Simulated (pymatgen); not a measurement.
# FeClO: X-ray and neutron lines compared

FeClO, orthorhombic, space group Pmmn (No. 59), a = 3.300 Å, b = 3.750 Å and c = 7.650 Å. The two patterns below are simulations from the same structure, for Fe Kα radiation (1.9373 Å) and neutrons of 1 Å (without magnetic scattering). The axis Q = 4π sin θ/λ doesn’t depend on the wavelength, so lines of the same planes stand at the same place.

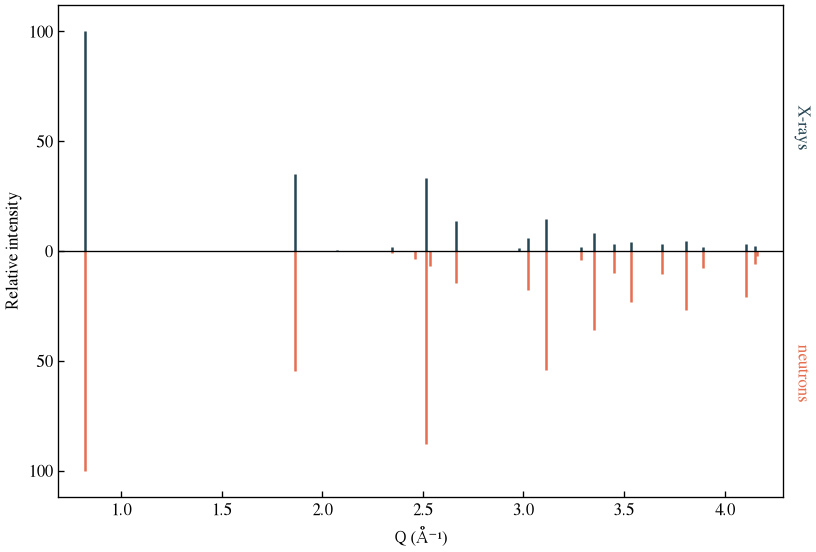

(001), at d = 7.650 Å, is the strongest line with both in the range shown. (102) goes from 33 % with X-rays to 88 % with neutrons. X-rays scatter from electrons, so Fe with 26 of them outweighs O with 8, and the atoms' scattering falls off towards high Q. Neutrons scatter from nuclei, without such a fall-off, and with scattering lengths that have nothing to do with the number of electrons: 9.4 fm for Fe, 9.6 fm for Cl and 5.8 fm for O. The X-ray pattern was computed with B factors of 1.7 to 1.8 Å², the neutron pattern with B factors of 0.8 to 1.4 Å². Both patterns are scaled to their strongest line in the range shown; lines under about 0.5 % are missing.

What the underlying runs cost (pymatgen, FeClO), all on 1 thread of Arm Neoverse V1, shared host:

| run | wall time |
| --- | --- |
| X-ray powder pattern | 1.5 s |
| neutron powder pattern | 1.5 s |
